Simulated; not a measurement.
**SO2 (sulfur dioxide): HSE06/STO-3G**

Aim: the vertical ionisation energy of SO2 (sulfur dioxide) at HSE06/STO-3G, from 2 runs. 

Program for the calculation: unnamed code.

57 further runs of the same task are left out: 19 that didn't finish, 38 set aside as unsound or not needed.

**Experimental background.**

From NIST CCCBDB, for the gas: vertical ionisation energy 12.5 eV.

The runs below are set against these values where they give the same quantity.

## (1) The system as given

SO2 has 3 atoms, charge 0, and is taken as a singlet. As SMILES, `O=S=O`. The shape is that of a PBE0-D4/def2-TZVP optimisation.

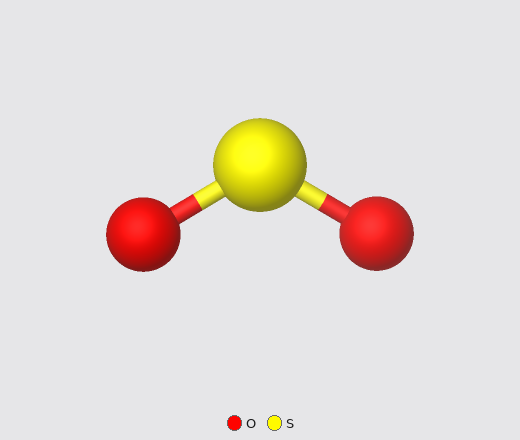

The structure, seen from a chosen angle (oxygen red, sulfur yellow).

## (2) A single-point energy at HSE06/STO-3G

run.yaml

```yaml
crystal:
  periodic: [false, false, false]
  atoms:
    - {symbol: O, position_ang: [-0.974420, 0.645900, -0.459510]}
    - {symbol: S, position_ang: [0.269520, 0.357380, 0.186790]}
    - {symbol: O, position_ang: [0.704900, -1.003280, 0.272720]}
basis:
  gaussian: {orbitals: STO-3G}
hamiltonian: {xc: hse06}
accuracy: high
```

Launch:

```sh
dft run run.yaml --threads 1 --pin off --max-ram 3480MiB --events-out events.jsonl --progress --plain --runs-dir runs
```

The program printed:

```text
Warning: RAYON_NUM_THREADS=1 ignored (pool sized by the plan → 1); use --threads N
Functional definition: HSE06
  name "HSE06"
  parameter a = 0.25
  parameter omega = 0.11/bohr
  exchange = pbe_x - a*pbe_x_sr(omega) + a*exact_x_sr(omega)
  correlation = pbe_c
337 factors; integrals over basis functions are off by at most 2.4e-8 eV
46 factors; integrals over basis functions are off by at most 1.9e-9 eV
mean field evaluation 1: about -14732.8743 eV, gradient 4.2e1 eV
mean field evaluation 2: about -14731.8423 eV, gradient 4.4e1 eV
mean field evaluation 4: about -14739.1703 eV, gradient 1.2e-1 eV
mean field evaluation 8: about -14739.1954 eV, gradient 6.0e-3 eV
mean field evaluation 16: about -14739.1954 eV, gradient 1.5e-8 eV
mean field -14739.19544996 eV, -541.6554422004 hartree, gradient 1.5e-8 eV, S^2 0.000000; 0 other end points of the search recorded, 0 dependent functions left out
reference -14739.19545087 eV, -541.6554422339 hartree; 16, 16 occupied and 3, 3 virtual orbitals, 337 factors
Total energy: -14739.19545087 eV, -541.6554422339 hartree
```

It took 1.1 s on 1 thread of Arm Neoverse V1, shared host.

## (3) The doublet cation

job.yaml

```yaml
crystal:
  periodic: [false, false, false]
  atoms:
    - symbol: O
      position_ang: [-0.974420, 0.645900, -0.459510]
    - symbol: S
      position_ang: [0.269520, 0.357380, 0.186790]
    - symbol: O
      position_ang: [0.704900, -1.003280, 0.272720]
basis:
  gaussian:
    orbitals: STO-3G
total_charge: 1
hamiltonian:
  xc: {name: HSE06}
accuracy: high
magnetization:
  spin_polarized: true
  initial_magnetization: 1
```

Launch:

```sh
dft run job.yaml --threads 1 --pin off --max-ram 3480MiB --events-out events.jsonl --progress --plain --runs-dir runs
```

The program printed:

```text
Warning: RAYON_NUM_THREADS=1 ignored (pool sized by the plan → 1); use --threads N
Functional definition: HSE06
  name "HSE06"
  parameter a = 0.25
  parameter omega = 0.11/bohr
  exchange = pbe_x - a*pbe_x_sr(omega) + a*exact_x_sr(omega)
  correlation = pbe_c
337 factors; integrals over basis functions are off by at most 2.4e-8 eV
46 factors; integrals over basis functions are off by at most 1.9e-9 eV
mean field evaluation 1: about -14720.5498 eV, gradient 4.0e1 eV
mean field evaluation 2: about -14714.2465 eV, gradient 4.7e1 eV
mean field evaluation 4: about -14731.3824 eV, gradient 2.2e-1 eV
mean field evaluation 8: about -14731.4022 eV, gradient 6.6e-2 eV
mean field evaluation 16: about -14731.4023 eV, gradient 3.8e-6 eV
mean field evaluation 32: about -14730.8134 eV, gradient 3.5e0 eV
mean field -14731.40227050 eV, -541.3690481376 hartree, gradient 1.2e-8 eV, S^2 0.759345; 3 other end points of the search recorded, 0 dependent functions left out
reference -14731.40227137 eV, -541.3690481699 hartree; 16, 15 occupied and 3, 4 virtual orbitals, 337 factors
Total energy: -14731.40227137 eV, -541.3690481699 hartree
```

Wall time 2.8 s (1 thread of Arm Neoverse V1, shared host); peak memory 0.12 GiB.

## (4) Results

Level: HSE06/STO-3G.

| quantity | value |
| --- | --- |
| singlet SO2: total energy | -541.65544 Eh |
| doublet cation: total energy | -541.36905 Eh |
| doublet cation: ⟨S²⟩ | 0.759 |
| vertical ionisation energy (to the doublet cation) | 7.793 eV |

In words: The vertical ionisation energy comes to 7.79 eV (180 kcal/mol). The measured vertical value is 12.50 eV (NIST CCCBDB): this level is 4.71 eV (38 %) too low. In a minimal basis such a difference can be off by several eV, whatever the method.
